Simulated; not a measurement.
# H4NO2P: one molecule under many settings

How do the results and run time of H4NO2P respond when the settings are drawn wide?

Method: the settings change from run to run; program: unnamed code, Gaussian basis.

### Step 1. The relaxed structure

The structure was relaxed beforehand with PBE0-D4 in a triple-zeta def2 set.

SMILES `NP(O)O`, 8 atoms, charge 0, spin multiplicity 1.

Atoms are counted from 1 here; the program's logs count them from 0.

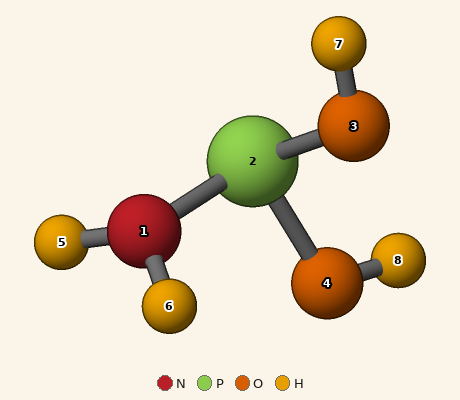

The geometry (nitrogen red, phosphorus green, oxygen orange, hydrogen amber); atoms are numbered from 1 in the order of the file.

### Step 2. B2GP-PLYP/6-31G*

This run has multiplicity 3, atoms shaken by 0.08 Å, a grid of angular degree 23, high accuracy.

Input file in.yaml:

```yaml
crystal:
  periodic: [false, false, false]
  atoms:
    - {symbol: N, position_ang: [-0.362415, 1.123341, -0.081779]}
    - {symbol: P, position_ang: [0.204322, -0.289684, -0.699804]}
    - {symbol: O, position_ang: [1.332509, -0.534456, 0.461662]}
    - {symbol: O, position_ang: [-0.945102, -1.220575, 0.012969]}
    - {symbol: H, position_ang: [-1.017334, 1.708987, -0.592740]}
    - {symbol: H, position_ang: [-0.937621, 1.107516, 0.895793]}
    - {symbol: H, position_ang: [2.222046, -0.067721, 0.126180]}
    - {symbol: H, position_ang: [-0.591898, -2.203683, -0.281579]}
basis:
  gaussian: {orbitals: "6-31G*", final_grid: {core_spheres: 8, valence_spheres: 7, degree: 23}}
magnetization: {spin_polarized: true, initial_magnetization: 2}
hamiltonian: {xc: {name: B2GP-PLYP}}
accuracy: high
output: {forces: true}
```

On the command line:

```
> dft run in.yaml --threads 2 --pin off --events-out ev --progress --plain --max-ram 4352MiB
```

Log, shortened:

```text
Functional definition: B2GP-PLYP
  name "B2GP-PLYP"
  cite "Karton, Tarnopolsky, Lamère, Schatz & Martin, J. Phys. Chem. A 112, 12868 (2008) doi:10.1021/jp801805p"
  cite "Becke, Phys. Rev. A 38, 3098 (1988) doi:10.1103/PhysRevA.38.3098"
  cite "Lee, Yang & Parr, Phys. Rev. B 37, 785 (1988) doi:10.1103/PhysRevB.37.785"
[...]
1590 factors; integrals over basis functions are off by at most 4.1e-9 eV
[...]
mean field -14912.95612121 eV, -548.0410290898 hartree, gradient 6.4e-8 eV, S^2 2.011443; 2 other end points of the search recorded, 0 dependent functions left out
8 core orbitals not correlated: weight in the atoms' cores, before any rotation towards them, 1.000 or more for the frozen orbitals, at most 0.000 for the correlated occupied ones
reference -14912.95613912 eV, -548.0410297480 hartree; 14, 12 occupied and 50, 52 virtual orbitals, 1590 factors
second order -20.31918741 eV of doubles, -0.00000000 eV of singles
[...]
Total energy: -14920.27104659 eV, -548.3098476392 hartree
Atom 0 at    -0.362415     1.123341    -0.081779 Å, force    -3.211551     3.247560     3.257916 eV/Å
Atom 1 at     0.204322    -0.289684    -0.699804 Å, force     0.868497    -1.245530     0.054903 eV/Å
Atom 2 at     1.332509    -0.534456     0.461662 Å, force     4.288450     1.128142    -1.816965 eV/Å
Atom 3 at    -0.945102    -1.220575     0.012969 Å, force    -0.509906    -3.930538    -1.023449 eV/Å
Atom 4 at    -1.017334     1.708987    -0.592740 Å, force     0.641137    -0.113600    -0.894792 eV/Å
Atom 5 at    -0.937621     1.107516     0.895793 Å, force     1.649505    -0.588197    -2.034508 eV/Å
Atom 6 at     2.222046    -0.067721     0.126180 Å, force    -2.585460    -1.237432     1.414489 eV/Å
Atom 7 at    -0.591898    -2.203683    -0.281579 Å, force    -1.140671     2.739595     1.042405 eV/Å
Dipole moment:     0.091278     0.123075    -0.228442 e Å
```

It took 17 s on 2 threads of AMD EPYC, shared host.

Largest force 5.610 eV/Å, dipole 1.32 D, ⟨S²⟩ 2.011.

### Step 3. SPW92/def2-mTZVPP

This run has atoms shaken by 0.15 Å, relativity set to none, the search for lower states set to off.

Input file in.yaml:

```yaml
crystal:
  periodic: [false, false, false]
  atoms:
    - {symbol: N, position_ang: [-0.601351, 1.386701, 0.085945]}
    - {symbol: P, position_ang: [0.141072, -0.370261, -0.622461]}
    - {symbol: O, position_ang: [1.285641, -0.581995, 0.411730]}
    - {symbol: O, position_ang: [-0.989708, -1.299426, -0.046659]}
    - {symbol: H, position_ang: [-1.023625, 1.497491, -0.325724]}
    - {symbol: H, position_ang: [-0.964725, 1.102957, 1.177759]}
    - {symbol: H, position_ang: [2.500175, -0.292249, 0.218617]}
    - {symbol: H, position_ang: [-0.763064, -2.188096, -0.531717]}
basis:
  gaussian: {orbitals: def2-mTZVPP}
hamiltonian: {xc: {name: SPW92}, pseudopotentials: {relativity: none}}
scf: {lower_state_search: off}
output: {forces: true}
```

The command is unchanged.

Log, shortened:

```text
Functional definition: SPW92
  name "SPW92"
  cite "Dirac, Proc. Camb. Phil. Soc. 26, 376 (1930) doi:10.1017/S0305004100016108"
  cite "Slater, Phys. Rev. 81, 385 (1951) doi:10.1103/PhysRev.81.385"
  cite "Perdew & Wang, Phys. Rev. B 45, 13244 (1992) doi:10.1103/PhysRevB.45.13244"
[...]
935 factors; their error is unknown
[...]
mean field -14852.14340633 eV, -545.8062030383 hartree, gradient 4.9e-6 eV, S^2 0.000000; 0 other end points of the search recorded, 0 dependent functions left out
[...]
reference -14852.14343125 eV, -545.8062039541 hartree; 21, 21 occupied and 98, 98 virtual orbitals, 935 factors
Total energy: -14852.14343125 eV, -545.8062039541 hartree
Atom 0 at    -0.601351     1.386701     0.085945 Å, force    61.474412   -20.231694    61.433032 eV/Å
Atom 1 at     0.141072    -0.370261    -0.622461 Å, force    -0.585075     5.681079    -2.419655 eV/Å
Atom 2 at     1.285641    -0.581995     0.411730 Å, force     7.099777     0.315788     1.944090 eV/Å
Atom 3 at    -0.989708    -1.299426    -0.046659 Å, force    -0.740606    -3.575606     0.015694 eV/Å
Atom 4 at    -1.023625     1.497491    -0.325724 Å, force   -61.450368    16.323240   -58.367651 eV/Å
Atom 5 at    -0.964725     1.102957     1.177759 Å, force     0.964513     1.160535    -4.219842 eV/Å
Atom 6 at     2.500175    -0.292249     0.218617 Å, force    -5.769159    -1.115129     0.379609 eV/Å
Atom 7 at    -0.763064    -2.188096    -0.531717 Å, force    -0.993493     1.441787     1.234723 eV/Å
Dipole moment:     0.341512    -0.485284    -0.059043 e Å
Checks for a lower state left out: stability, starts, cluster_reference, orbital_swaps, neighbouring_geometries, increment
```

Run time: 1.5 s. Hardware: 2 threads of AMD EPYC, shared host.

Largest force 89.233 eV/Å, dipole 2.86 D.

### Step 4. r2SCAN50/cc-pVTZ-DK

This run has a grid of angular degree 47, finite nuclei, a point charge of -1.00 e beside it, the search for lower states set to full.

Input file in.yaml:

```yaml
crystal:
  periodic: [false, false, false]
  atoms:
    - {symbol: N, position_ang: [-0.440502, 1.222771, -0.005347]}
    - {symbol: P, position_ang: [0.224660, -0.171706, -0.645500]}
    - {symbol: O, position_ang: [1.384907, -0.494232, 0.476688]}
    - {symbol: O, position_ang: [-0.855050, -1.271377, -0.080045]}
    - {symbol: H, position_ang: [-1.020502, 1.755884, -0.634627]}
    - {symbol: H, position_ang: [-0.824525, 1.175316, 0.930804]}
    - {symbol: H, position_ang: [2.223077, -0.103642, 0.212471]}
    - {symbol: H, position_ang: [-0.599864, -2.169914, -0.310243]}
basis:
  gaussian: {orbitals: cc-pVTZ-DK, final_grid: {core_spheres: 20, valence_spheres: 16, degree: 47}, nuclear_model: gaussian, point_charges: [{charge: -1.00, position_ang: [6.983, 0.869, 0.765]}]}
hamiltonian: {xc: {name: r2SCAN50}}
scf: {lower_state_search: full}
output: {forces: true}
```

The command is unchanged.

Log, shortened:

```text
Functional definition: r2SCAN50
  name "r2SCAN50"
  cite "Bursch, Neugebauer, Ehlert & Grimme, J. Chem. Phys. 156, 134105 (2022) doi:10.1063/5.0086040"
  cite "Furness, Kaplan, Ning, Perdew & Sun, J. Phys. Chem. Lett. 11, 8208 (2020) doi:10.1021/acs.jpclett.0c02405"
  cite "Furness, Kaplan, Ning, Perdew & Sun, J. Phys. Chem. Lett. 11, 9248 (2020) doi:10.1021/acs.jpclett.0c03077"
  parent r2scan
[...]
1138 factors; their error is unknown
[...]
mean field -14962.90975586 eV, -549.8767913033 hartree, gradient 2.5e-5 eV, S^2 0.000000; 0 other end points of the search recorded, 0 dependent functions left out
[...]
reference -14962.90976126 eV, -549.8767915018 hartree; 21, 21 occupied and 159, 159 virtual orbitals, 1138 factors
Total energy: -14962.90976126 eV, -549.8767915018 hartree
Relativity: scalar
Atom 0 at    -0.440502     1.222771    -0.005347 Å, force    -0.421181     0.035968     0.053543 eV/Å
Atom 1 at     0.224660    -0.171706    -0.645500 Å, force     0.345596    -0.149454     0.735487 eV/Å
Atom 2 at     1.384907    -0.494232     0.476688 Å, force    -0.158606     0.426439    -0.807280 eV/Å
Atom 3 at    -0.855050    -1.271377    -0.080045 Å, force     0.270989    -0.472865    -0.251371 eV/Å
Atom 4 at    -1.020502     1.755884    -0.634627 Å, force     0.283221    -0.286707     0.322592 eV/Å
Atom 5 at    -0.824525     1.175316     0.930804 Å, force     0.220239     0.007671    -0.467603 eV/Å
Atom 6 at     2.223077    -0.103642     0.212471 Å, force    -0.364555    -0.256168     0.255122 eV/Å
Atom 7 at    -0.599864    -2.169914    -0.310243 Å, force    -0.125128     0.703590     0.177522 eV/Å
Dipole moment:     0.164766     0.077172    -0.089952 e Å
```

Wall time 12 s (2 threads of AMD EPYC, shared host); peak memory 0.42 GiB.

Largest force 0.927 eV/Å, dipole 0.97 D.

### Step 5. SVWN5/6-31G*

Set apart from the defaults: density fitting with cc-pVTZ-jkfit.

Edit in.yaml of step 4 so:

```diff
@@ -12,5 +12,3 @@
 basis:
-  gaussian: {orbitals: cc-pVTZ-DK, final_grid: {core_spheres: 20, valence_spheres: 16, degree: 47}, nuclear_model: gaussian, point_charges: [{charge: -1.00, position_ang: [6.983, 0.869, 0.765]}]}
-hamiltonian: {xc: {name: r2SCAN50}}
-scf: {lower_state_search: full}
-output: {forces: true}
+  gaussian: {orbitals: "6-31G*", fitting: {mean_field: cc-pVTZ-jkfit}}
+hamiltonian: {xc: {name: SVWN5}}
```

Launched as before.

Log:

```text
Functional definition: SVWN5
  name "SVWN5"
  cite "Dirac, Proc. Camb. Phil. Soc. 26, 376 (1930) doi:10.1017/S0305004100016108"
  cite "Slater, Phys. Rev. 81, 385 (1951) doi:10.1103/PhysRev.81.385"
  cite "Vosko, Wilk & Nusair, Can. J. Phys. 58, 1200 (1980) doi:10.1139/p80-159"
  exchange = slater_x
  correlation = vwn5_c
478 factors; integrals over basis functions are off by at most 1.2e-1 eV
mean field evaluation 1: about -14848.9613 eV, gradient 8.8e1 eV
mean field evaluation 2: about -14810.1539 eV, gradient 1.6e2 eV
mean field evaluation 4: about -14862.3515 eV, gradient 7.4e0 eV
mean field evaluation 8: about -14862.4699 eV, gradient 1.1e-1 eV
mean field evaluation 16: about -14862.4699 eV, gradient 1.0e-5 eV
mean field -14862.46994770 eV, -546.1856964340 hartree, gradient 1.0e-5 eV, S^2 0.000000; 0 other end points of the search recorded, 0 dependent functions left out
reference -14862.46997028 eV, -546.1856972638 hartree; 21, 21 occupied and 51, 51 virtual orbitals, 478 factors
Total energy: -14862.46997028 eV, -546.1856972638 hartree
```

It took 0.86 s on 2 threads of AMD EPYC, shared host.

### Step 6. PBE/STO-3G

Options: coordinates scaled by 1.05, D4 dispersion, high accuracy, the search for lower states set to light.

Input file in.yaml:

```yaml
crystal:
  periodic: [false, false, false]
  atoms:
    - {symbol: N, position_ang: [-0.462527, 1.283910, -0.005615]}
    - {symbol: P, position_ang: [0.235893, -0.180291, -0.677775]}
    - {symbol: O, position_ang: [1.454153, -0.518944, 0.500523]}
    - {symbol: O, position_ang: [-0.897803, -1.334946, -0.084047]}
    - {symbol: H, position_ang: [-1.071527, 1.843678, -0.666359]}
    - {symbol: H, position_ang: [-0.865752, 1.234082, 0.977344]}
    - {symbol: H, position_ang: [2.334231, -0.108824, 0.223095]}
    - {symbol: H, position_ang: [-0.629857, -2.278410, -0.325755]}
basis:
  gaussian: {orbitals: STO-3G}
hamiltonian: {xc: {name: PBE}, dispersion: d4}
accuracy: high
scf: {lower_state_search: light}
output: {forces: true}
```

Launched as before.

Log, shortened:

```text
Functional definition: PBE
  name "PBE"
  cite "Perdew, Burke & Ernzerhof, Phys. Rev. Lett. 77, 3865 (1996) doi:10.1103/PhysRevLett.77.3865"
  parent pbe
[...]
570 factors; integrals over basis functions are off by at most 9.3e-9 eV
[...]
mean field -14744.15929348 eV, -541.8378600851 hartree, gradient 6.1e-8 eV, S^2 0.000000; 0 other end points of the search recorded, 0 dependent functions left out
[...]
reference -14744.15929583 eV, -541.8378601717 hartree; 21, 21 occupied and 7, 7 virtual orbitals, 570 factors
Total energy: -14744.29633377 eV, -541.8428962231 hartree
Atom 0 at    -0.462527     1.283910    -0.005615 Å, force     0.152392    -0.012894     0.685298 eV/Å
Atom 1 at     0.235893    -0.180291    -0.677775 Å, force     0.877993     0.389340    -2.502928 eV/Å
Atom 2 at     1.454153    -0.518944     0.500523 Å, force    -0.945998    -1.129623     2.039891 eV/Å
Atom 3 at    -0.897803    -1.334946    -0.084047 Å, force    -1.533362     1.050352     1.637232 eV/Å
Atom 4 at    -1.071527     1.843678    -0.666359 Å, force     0.012809    -0.442761     0.474781 eV/Å
Atom 5 at    -0.865752     1.234082     0.977344 Å, force    -0.171552     0.111558    -0.627137 eV/Å
Atom 6 at     2.334231    -0.108824     0.223095 Å, force     0.604550     0.731139    -1.014524 eV/Å
Atom 7 at    -0.629857    -2.278410    -0.325755 Å, force     1.003168    -0.697111    -0.692613 eV/Å
Dipole moment:     0.033181    -0.030984    -0.223792 e Å
```

It took 2.4 s on 2 threads of AMD EPYC, shared host.

Largest force 2.681 eV/Å, dipole 1.10 D.

(Part 1 of 2 ends here.)
